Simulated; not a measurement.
Molecular dynamics, with input and output: TiN2H5OF

- system: TiN2H5OF
- method: UKS BLYP-d4/6-31G*

The geometry comes from this level: PBE0-D4/def2-TZVP.

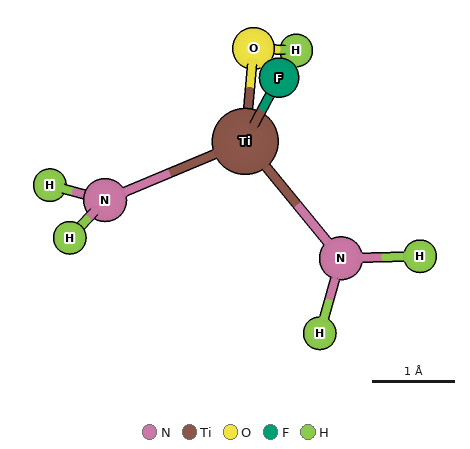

Figure 1. The starting structure (ball-and-stick view, seen at a tilt). Sticks mark near contacts.

Input file:
```yaml
crystal:
  periodic: [false, false, false]
  atoms:
    - {symbol: N, position_ang: [-1.217182, 0.889753, -0.719553]}
    - {symbol: Ti, position_ang: [0.201743, 0.342483, 0.376064]}
    - {symbol: N, position_ang: [0.084979, -1.528905, 0.498276]}
    - {symbol: O, position_ang: [1.719299, 0.837355, -0.451833]}
    - {symbol: F, position_ang: [0.112199, 0.994089, 2.027877]}
    - {symbol: H, position_ang: [-2.174567, 0.985632, -0.409477]}
    - {symbol: H, position_ang: [-1.099045, 1.302419, -1.633867]}
    - {symbol: H, position_ang: [0.511570, -2.070739, 1.237540]}
    - {symbol: H, position_ang: [-0.482614, -2.118651, -0.091324]}
    - {symbol: H, position_ang: [2.426818, 0.315365, -0.830704]}
basis:
  gaussian: {orbitals: "6-31G*"}
magnetization: {spin_polarized: true, initial_magnetization: 0}
hamiltonian: {xc: {name: BLYP}, dispersion: d4}
md: {timestep: 2 fs, n_steps: 20, ensemble: nve, temperature: 1500, initial_velocities: maxwell_boltzmann, seed: 859}
```

Hardware: 4 threads of Intel Xeon, 15 GiB of memory available, shared host.

Launched with:
```bash
dft run in.yaml --threads 4 --pin off --events-out ev --progress --plain --max-ram 10444MiB
```

What the program printed:
```
Functional definition: BLYP
  name "BLYP"
  cite "Becke, Phys. Rev. A 38, 3098 (1988) doi:10.1103/PhysRevA.38.3098"
  cite "Lee, Yang & Parr, Phys. Rev. B 37, 785 (1988) doi:10.1103/PhysRevB.37.785"
  parameter beta = 0.0042
  parameter a = 0.04918
  parameter b = 0.132
  parameter c = 0.2533
  parameter d = 0.349
  exchange = b88_x(beta = beta)
  correlation = lyp_c(a = a, b = b, c = c, d = d)
1257 factors; their error is unknown
mean field evaluation 1: about -30915.5242 eV, gradient 8.6e1 eV
mean field evaluation 2: about -30405.4294 eV, gradient 3.5e2 eV
mean field evaluation 4: about -30920.3548 eV, gradient 8.4e1 eV
mean field evaluation 8: about -30943.3717 eV, gradient 3.9e0 eV
mean field evaluation 16: about -30943.3773 eV, gradient 7.8e-4 eV
mean field -30943.37725178 eV, -1137.1481398285 hartree, gradient 4.0e-5 eV, S^2 0.000000; 0 other end points of the search recorded, 0 dependent functions left out
the calculation of the forces begins
reference -30943.37769792 eV, -1137.1481562238 hartree; 29, 29 occupied and 77, 77 virtual orbitals, 1257 factors
md step     0: t =     0.00 fs  T =  1500.0 K  F+E_penalty+E_count = -30943.80842389 eV  E_kin = 1.551120 eV  conserved = -30942.25730390 eV  (35 SCF iters)
these checks for a lower state are left out or cut short: starts, cluster_reference, orbital_swaps, neighbouring_geometries, increment
1257 factors; their error is unknown
mean field -30943.10377493 eV, -1137.1380897395 hartree, gradient 1.2e-5 eV, S^2 0.000000; 0 other end points of the search recorded, 0 dependent functions left out
[... from here on the field's lines of each further geometry are left out, up to the last ...]
md step     1: t =     2.00 fs  T =  1310.1 K  F+E_penalty+E_count = -30943.53815889 eV  E_kin = 1.354761 eV  conserved = -30942.18339767 eV  (33 SCF iters, 7 dispersion substeps)
md step     2: t =     4.00 fs  T =  1151.1 K  F+E_penalty+E_count = -30943.38771467 eV  E_kin = 1.190291 eV  conserved = -30942.19742409 eV  (33 SCF iters, 7 dispersion substeps)
md step     3: t =     6.00 fs  T =  1017.1 K  F+E_penalty+E_count = -30943.27903858 eV  E_kin = 1.051753 eV  conserved = -30942.22728588 eV  (34 SCF iters, 7 dispersion substeps)
md step     4: t =     8.00 fs  T =   811.2 K  F+E_penalty+E_count = -30942.97852041 eV  E_kin = 0.838894 eV  conserved = -30942.13962679 eV  (35 SCF iters, 7 dispersion substeps)
md step     5: t =    10.00 fs  T =   769.1 K  F+E_penalty+E_count = -30942.97770946 eV  E_kin = 0.795294 eV  conserved = -30942.18241575 eV  (34 SCF iters, 7 dispersion substeps)
md step     6: t =    12.00 fs  T =   657.6 K  F+E_penalty+E_count = -30942.85527010 eV  E_kin = 0.679971 eV  conserved = -30942.17529901 eV  (36 SCF iters, 7 dispersion substeps)
md step     7: t =    14.00 fs  T =   714.7 K  F+E_penalty+E_count = -30942.91502552 eV  E_kin = 0.739070 eV  conserved = -30942.17595543 eV  (36 SCF iters, 7 dispersion substeps)
md step     8: t =    16.00 fs  T =   778.6 K  F+E_penalty+E_count = -30943.01298735 eV  E_kin = 0.805176 eV  conserved = -30942.20781128 eV  (36 SCF iters, 7 dispersion substeps)
md step     9: t =    18.00 fs  T =   777.4 K  F+E_penalty+E_count = -30942.97018079 eV  E_kin = 0.803871 eV  conserved = -30942.16630987 eV  (35 SCF iters, 7 dispersion substeps)
md step    10: t =    20.00 fs  T =   850.0 K  F+E_penalty+E_count = -30943.05088079 eV  E_kin = 0.878941 eV  conserved = -30942.17193987 eV  (36 SCF iters, 7 dispersion substeps)
md step    11: t =    22.00 fs  T =   754.9 K  F+E_penalty+E_count = -30942.93591553 eV  E_kin = 0.780619 eV  conserved = -30942.15529639 eV  (36 SCF iters, 7 dispersion substeps)
md step    12: t =    24.00 fs  T =   741.9 K  F+E_penalty+E_count = -30942.91727966 eV  E_kin = 0.767132 eV  conserved = -30942.15014719 eV  (36 SCF iters, 7 dispersion substeps)
md step    13: t =    26.00 fs  T =   710.3 K  F+E_penalty+E_count = -30942.92869337 eV  E_kin = 0.734529 eV  conserved = -30942.19416389 eV  (35 SCF iters, 7 dispersion substeps)
md step    14: t =    28.00 fs  T =   619.4 K  F+E_penalty+E_count = -30942.80089112 eV  E_kin = 0.640557 eV  conserved = -30942.16033446 eV  (36 SCF iters, 7 dispersion substeps)
md step    15: t =    30.00 fs  T =   629.3 K  F+E_penalty+E_count = -30942.84588707 eV  E_kin = 0.650791 eV  conserved = -30942.19509590 eV  (36 SCF iters, 7 dispersion substeps)
md step    16: t =    32.00 fs  T =   431.0 K  F+E_penalty+E_count = -30942.57733705 eV  E_kin = 0.445733 eV  conserved = -30942.13160396 eV  (36 SCF iters, 7 dispersion substeps)
md step    17: t =    34.00 fs  T =   537.7 K  F+E_penalty+E_count = -30942.74460314 eV  E_kin = 0.556075 eV  conserved = -30942.18852841 eV  (36 SCF iters, 7 dispersion substeps)
md step    18: t =    36.00 fs  T =   466.1 K  F+E_penalty+E_count = -30942.62398009 eV  E_kin = 0.481957 eV  conserved = -30942.14202344 eV  (36 SCF iters, 7 dispersion substeps)
md step    19: t =    38.00 fs  T =   503.2 K  F+E_penalty+E_count = -30942.73133650 eV  E_kin = 0.520329 eV  conserved = -30942.21100738 eV  (29 SCF iters, 7 dispersion substeps)
the calculation of the forces begins
reference -30942.25773745 eV, -1137.1069984357 hartree; 29, 29 occupied and 77, 77 virtual orbitals, 1257 factors
1257 factors; their error is unknown
mean field -30942.25729701 eV, -1137.1069822498 hartree, gradient 2.4e-5 eV, S^2 0.000000; 1 other end points of the search recorded, 0 dependent functions left out
the calculation of the forces begins
reference -30942.25773745 eV, -1137.1069984357 hartree; 29, 29 occupied and 77, 77 virtual orbitals, 1257 factors
md step    20: t =    40.00 fs  T =   466.0 K  F+E_penalty+E_count = -30942.66332660 eV  E_kin = 0.481909 eV  conserved = -30942.18141761 eV  (26 SCF iters, 7 dispersion substeps)
```

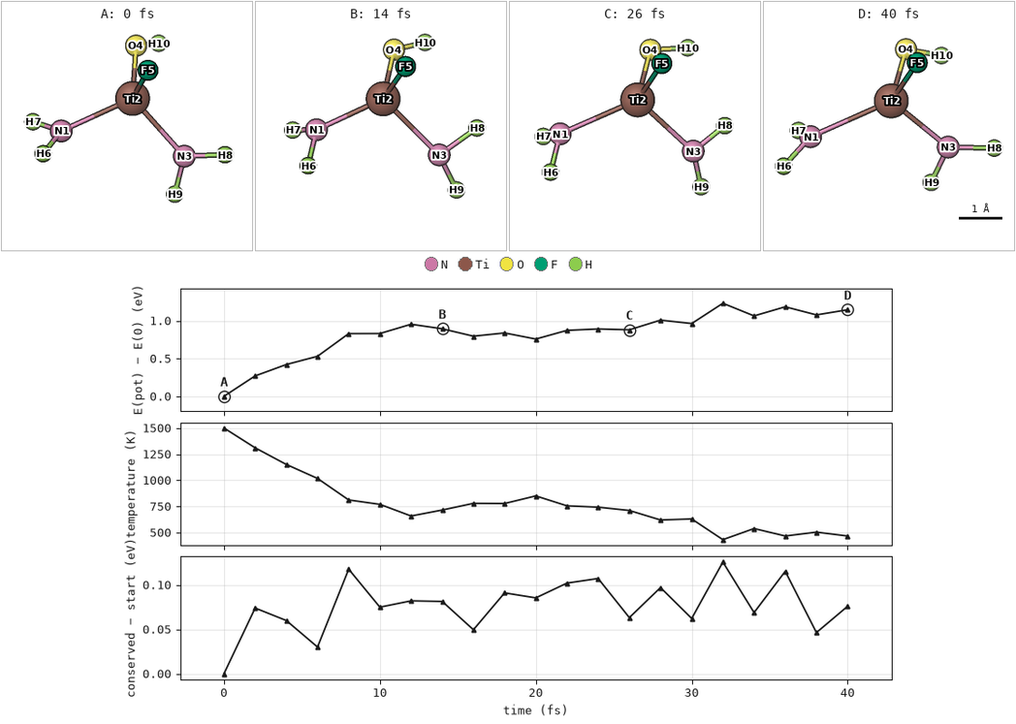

Figure 2. Frames of the molecular dynamics (ball-and-stick, seen at a tilt) above the curves, on which the letters mark them. The trajectory kept here has 21 frames over 40 fs. The temperature starts at 1500 K, ranges from 431 to 1500 K and averages 610 K over the second half. The potential energy ends 1.145 eV above its first value. The conserved quantity stays within 0.13 eV. After an unweighted best fit of the last frame on the first, the root-mean-square displacement is 0.41 Å, and H10 has moved furthest (0.67 Å).

```
Total energy: -30942.66376704 eV, -1137.1219197478 hartree
Atom 0 at    -1.406272     0.954332    -1.014087 Å, force     0.904417    -0.924329     1.994119 eV/Å
Atom 1 at     0.075316     0.374458     0.414577 Å, force     0.318658     2.044145    -0.345155 eV/Å
Atom 2 at     0.319363    -1.447586     0.448183 Å, force     0.013145    -3.609977     0.052264 eV/Å
Atom 3 at     1.742978     0.651283    -0.334597 Å, force    -1.314804     1.445420     0.010342 eV/Å
Atom 4 at     0.358161     0.998216     2.140096 Å, force    -0.751366    -0.489027    -1.517154 eV/Å
Atom 5 at    -2.448599     0.999698    -1.087558 Å, force     0.933878    -0.005626     0.314605 eV/Å
Atom 6 at    -1.016046     0.994992    -1.951553 Å, force     0.095167     0.118600    -0.445405 eV/Å
Atom 7 at     0.962216    -2.223168     0.904197 Å, force    -1.541200     1.988338    -0.936133 eV/Å
Atom 8 at    -0.252635    -1.904284    -0.323247 Å, force     0.698790     0.291746     0.940592 eV/Å
Atom 9 at     2.299871    -0.123404    -0.285485 Å, force     0.643314    -0.859291    -0.068075 eV/Å
Dipole moment:    -0.097960    -0.729236    -0.364986 e Å
```

Trajectory as extended XYZ (Å, eV, eV/Å), 10 of the 21 frames kept, from step=0 to step=20:
```
10
Properties=species:S:1:pos:R:3:forces:R:3 step=0 time_fs=0.0 energy=-30943.80842 temperature=1500.0
N    -1.2172    0.8898   -0.7196    0.1116  -0.1664   0.0385
Ti    0.2017    0.3425    0.3761    0.0598   0.1509   0.2938
N     0.0850   -1.5289    0.4983    0.0529   0.1683  -0.0888
O     1.7193    0.8374   -0.4518   -0.2468   0.7193   0.1496
F     0.1122    0.9941    2.0279    0.0015   0.0820   0.1894
H    -2.1746    0.9856   -0.4095   -0.5795   0.0762   0.1701
H    -1.0990    1.3024   -1.6339    0.0317   0.2517  -0.5338
H     0.5116   -2.0707    1.2375    0.2402  -0.3578   0.4421
H    -0.4826   -2.1187   -0.0913   -0.3319  -0.3756  -0.3180
H     2.4268    0.3154   -0.8307    0.6605  -0.5486  -0.3430
10
Properties=species:S:1:pos:R:3:forces:R:3 step=2 time_fs=4.0 energy=-30943.38772 temperature=1151.1
N    -1.1567    0.8767   -0.7057   -2.8597   1.0394  -2.1678
Ti    0.1653    0.3721    0.3708    1.8450  -1.9088   1.6234
N     0.0947   -1.5373    0.4636    1.2299  -0.9791   1.6879
O     1.6920    0.7932   -0.4249    1.6971   0.0965  -0.8475
F     0.1517    0.9883    2.0296   -0.1856   0.2994   0.6511
H    -2.1547    0.8468   -0.4077    0.5164   0.1476  -0.3138
H    -1.0631    1.2252   -1.6803   -0.2108  -0.1727   0.5822
H     0.7411   -1.9463    1.2850   -1.7757   0.6176  -2.1838
H    -0.3721   -2.2813   -0.0983    0.4992   0.4583   0.6619
H     2.4736    0.2688   -0.7456   -0.7559   0.4018   0.3062
10
Properties=species:S:1:pos:R:3:forces:R:3 step=4 time_fs=8.0 energy=-30942.97852 temperature=811.2
N    -1.1232    0.8735   -0.7140   -4.3824   1.0440  -1.8559
Ti    0.1348    0.3958    0.3706    3.1553  -3.2446   2.4419
N     0.1145   -1.5528    0.4433   -2.9014   2.0019  -2.5945
O     1.6777    0.7519   -0.4048    0.2939   1.2230  -0.3961
F     0.1896    0.9849    2.0365   -0.3265   0.3984   0.8639
H    -2.1179    0.7368   -0.4316    0.4688   0.2489  -0.2734
H    -1.0539    1.1344   -1.6796   -0.0513   0.2987  -0.9063
H     0.7750   -1.7593    1.0854    3.0434  -1.4702   3.0813
H    -0.2100   -2.3930   -0.0314   -0.1155   0.1115  -0.0940
H     2.4557    0.2510   -0.6333    0.8159  -0.6116  -0.2669
10
Properties=species:S:1:pos:R:3:forces:R:3 step=7 time_fs=14.0 energy=-30942.91503 temperature=714.7
N    -1.1447    0.8948   -0.7769   -3.8974   0.3332  -0.9287
Ti    0.1076    0.4116    0.3843    2.4004  -3.1539   1.1448
N     0.1314   -1.5484    0.4043    1.9392  -0.8493   1.4131
O     1.6731    0.7048   -0.3848    0.6938   0.8921  -0.4601
F     0.2414    0.9859    2.0597   -0.4402   0.3976   0.7058
H    -2.1405    0.6008   -0.4956    1.3302   0.6721  -0.6621
H    -1.0650    1.0455   -1.7798   -0.1493   0.0966  -0.2502
H     1.0281   -1.6849    1.0422   -1.7484   0.2204  -1.0002
H     0.0033   -2.5397    0.0429   -0.2987   1.6002   0.1103
H     2.4726    0.1691   -0.4910    0.1704  -0.2090  -0.0727
10
Properties=species:S:1:pos:R:3:forces:R:3 step=9 time_fs=18.0 energy=-30942.97018 temperature=777.4
N    -1.2004    0.9189   -0.8411    0.1889   0.3445  -0.2720
Ti    0.0998    0.4093    0.3988    0.9134  -2.0846  -0.5940
N     0.1622   -1.5456    0.3960   -2.1933   2.2525  -0.5441
O     1.6814    0.6824   -0.3779    0.8791   0.4089  -0.2330
F     0.2715    0.9906    2.0826   -0.4637   0.1948   0.2691
H    -2.1182    0.5850   -0.5997   -1.0685  -0.0610   0.0292
H    -1.0961    0.9978   -1.8599   -0.0153   0.0618   0.1979
H     0.9824   -1.6148    0.8919    3.0964  -0.2098   2.2553
H     0.0725   -2.4750    0.0654   -0.9626  -1.1188  -1.0415
H     2.4747    0.1006   -0.3986   -0.3744   0.2116  -0.0668
10
Properties=species:S:1:pos:R:3:forces:R:3 step=11 time_fs=22.0 energy=-30942.93592 temperature=754.9
N    -1.2574    0.9460   -0.9070   -0.3662  -0.7942   1.2148
Ti    0.0951    0.4002    0.4116    0.2250  -1.0359  -1.4149
N     0.1832   -1.5255    0.3885    2.2388  -0.2505   1.5264
O     1.6965    0.6652   -0.3731    0.0709   0.6893  -0.0062
F     0.2979    0.9970    2.1076   -0.5161  -0.0210  -0.2572
H    -2.2184    0.5705   -0.7110    0.6029   0.5142  -0.1715
H    -1.1292    0.9625   -1.9246    0.1482   0.0942   0.0821
H     1.1803   -1.5719    0.9460   -2.5404  -0.4244  -1.2432
H     0.0213   -2.4827   -0.0267    0.0873   1.2980   0.3982
H     2.4470    0.0468   -0.3209    0.0496  -0.0697  -0.1284
10
Properties=species:S:1:pos:R:3:forces:R:3 step=13 time_fs=26.0 energy=-30942.92869 temperature=710.3
N    -1.3140    0.9665   -0.9613    0.2263  -1.1086   1.5703
Ti    0.0912    0.3878    0.4199   -0.2187   0.3177  -1.6803
N     0.2242   -1.5040    0.3964   -2.5519   1.1251  -0.6267
O     1.7127    0.6545   -0.3685   -0.0214   0.3376   0.2291
F     0.3201    1.0031    2.1304   -0.5627  -0.2954  -0.8039
H    -2.2931    0.6091   -0.8304    0.6854   0.4804   0.0494
H    -1.1393    0.9405   -1.9745    0.2486   0.1161   0.1431
H     1.0717   -1.5930    0.8577    2.5248  -1.0010   1.5329
H    -0.0324   -2.3554   -0.0866   -0.1640  -0.1749  -0.2075
H     2.4223   -0.0167   -0.2602   -0.1664   0.2029  -0.2067
10
Properties=species:S:1:pos:R:3:forces:R:3 step=16 time_fs=32.0 energy=-30942.57734 temperature=431.0
N    -1.3771    0.9784   -1.0129   -0.1333  -1.3354   2.3464
Ti    0.0844    0.3723    0.4228   -0.0070   2.1108  -1.1291
N     0.2629   -1.4567    0.4115    1.4219  -3.2107   0.6848
O     1.7344    0.6455   -0.3573   -1.3628   1.3670   0.1271
F     0.3445    1.0074    2.1515   -0.6617  -0.5275  -1.3815
H    -2.4239    0.7362   -0.9739    1.6770   0.5000   0.0706
H    -1.0914    0.9431   -1.9876    0.1696   0.0661  -0.4064
H     1.1984   -1.8490    0.9273   -2.7131   0.7532  -1.3664
H    -0.1555   -2.2045   -0.2331    0.8044   1.1137   1.1131
H     2.3574   -0.0659   -0.2298    0.8049  -0.8371  -0.0586
10
Properties=species:S:1:pos:R:3:forces:R:3 step=18 time_fs=36.0 energy=-30942.62398 temperature=466.1
N    -1.4053    0.9720   -1.0222    2.7282  -0.9434   1.3725
Ti    0.0797    0.3695    0.4199    0.0847   2.4405  -0.7471
N     0.2986   -1.4510    0.4308   -2.6472   1.2594  -0.6979
O     1.7401    0.6482   -0.3472   -0.0329  -0.3023   0.3016
F     0.3543    1.0051    2.1521   -0.7175  -0.5794  -1.5771
H    -2.4105    0.8598   -1.0367   -0.4896   0.0194   0.0886
H    -1.0353    0.9627   -1.9963   -0.3265   0.0867   0.5542
H     0.9851   -1.9644    0.8378    2.9002  -2.0345   2.0256
H    -0.1655   -2.0220   -0.2340   -0.8711  -0.8107  -1.0515
H     2.3561   -0.1347   -0.2404   -0.6284   0.8643  -0.2690
10
Properties=species:S:1:pos:R:3:forces:R:3 step=20 time_fs=40.0 energy=-30942.66333 temperature=466.0
N    -1.4063    0.9543   -1.0141    0.9044  -0.9243   1.9941
Ti    0.0753    0.3745    0.4146    0.3187   2.0441  -0.3452
N     0.3194   -1.4476    0.4482    0.0131  -3.6100   0.0523
O     1.7430    0.6513   -0.3346   -1.3148   1.4454   0.0103
F     0.3582    0.9982    2.1401   -0.7514  -0.4890  -1.5172
H    -2.4486    0.9997   -1.0876    0.9339  -0.0056   0.3146
H    -1.0160    0.9950   -1.9516    0.0952   0.1186  -0.4454
H     0.9622   -2.2232    0.9042   -1.5412   1.9883  -0.9361
H    -0.2526   -1.9043   -0.3232    0.6988   0.2917   0.9406
H     2.2999   -0.1234   -0.2855    0.6433  -0.8593  -0.0681
```

Summary:

| quantity | value |
| --- | --- |
| outcome | finished |
| mean temperature over the second half | 610 K |
| trajectory | 20 steps, 40 fs |
| ensemble | nve |
| temperature in the input | 1500 K |
| time step | 2 fs |
| potential energy (last step) | −30942.6638 eV |
| mean-field energy (last step) | −30942.2577 eV |
| dispersion energy (last step) | −0.4060 eV |
| SCF solution under orbital rotations (last step) | stable |
| largest force (length of the vector) (last step) | 3.610 eV/Å |
| dipole moment (last step) | 3.95 D |
| wall time | 65 s (CPU time 4 min) |
| peak memory | 0.23 GiB |

So short a trajectory is not equilibrated.
